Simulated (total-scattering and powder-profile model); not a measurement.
# Preferred orientation in the powder pattern of PbMoO₄

Wulfenite (PbMoO₄) (space group I4₁/a, No. 88); a = 5.431 Å and c = 12.107 Å. The lines were simulated for Cu Kα₁ and Kα₂ radiation, once for crystallites that point in all directions alike and once for a sample with a preferred orientation. Lines that stand closer than their width are drawn as one, and each pattern is scaled to its own strongest.

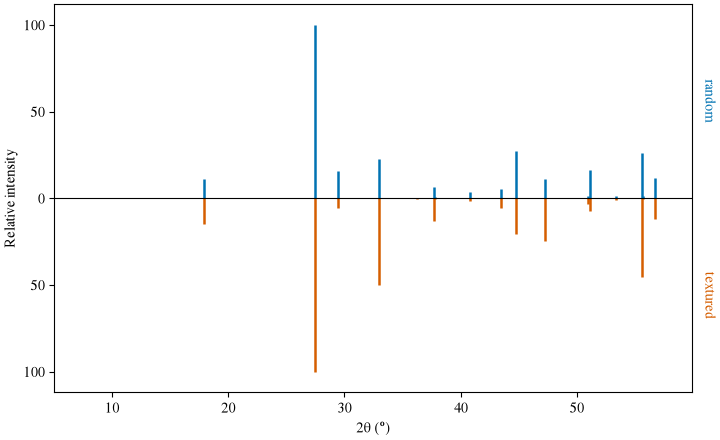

The clearest sign is the peak at 33.0°, (200): 23 % of the strongest in the random powder, 50 % in the textured one. The texture follows the March–Dollase function with parameter 1.5, over 1: crystallites lie mostly with (001) planes standing on the sample's surface, as needles do, and reflections of planes near to (001) lose.
